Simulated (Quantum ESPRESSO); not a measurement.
# Simulated emission lines of AlClO monolayer

AlClO monolayer, with a = 3.127 Å and b = 3.624 Å in the plane. A PBEsol calculation by Quantum ESPRESSO (a plane-wave cutoff of 544 eV and 8 × 8 × 1 k-points). Each emission line was made from the density of states around the emitting atom, broadened by 0.3 eV (Gaussian, full width) and by the core hole's lifetime, without transition matrix elements; energies count from the valence-band top, not from the core level.

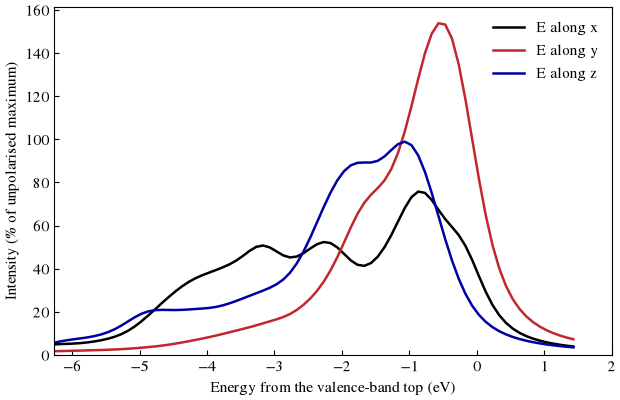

Peaks of over 60 % of a curve's maximum lie at −3.2, −2.3 and −0.9 eV with E along x; −0.6 eV with E along y; −1.7 and −1.1 eV with E along z. The Cl K-beta line shows p states of Cl, and light polarised along an axis picks the p orbitals that point along it. The difference between the curves is the anisotropy of these orbitals in the crystal.

Measured cost of this study's runs, whether or not they are used above (PBEsol, AlClO, 6 atoms, k-mesh 8×8×1, cutoff 544.2 eV), all on 4 MPI ranks of Intel Xeon Platinum 8488C (Sapphire Rapids), shared host:

| program | run | wall time |
| --- | --- | --- |
| Quantum ESPRESSO's pw.x | SCF | 28 s |
| Quantum ESPRESSO's projwfc.x | projections | 1.6 s |

Each time is that of one step. Some steps read the files of earlier runs, which need not all be listed here.

[This study's Quantum ESPRESSO runs used version 7.5.]
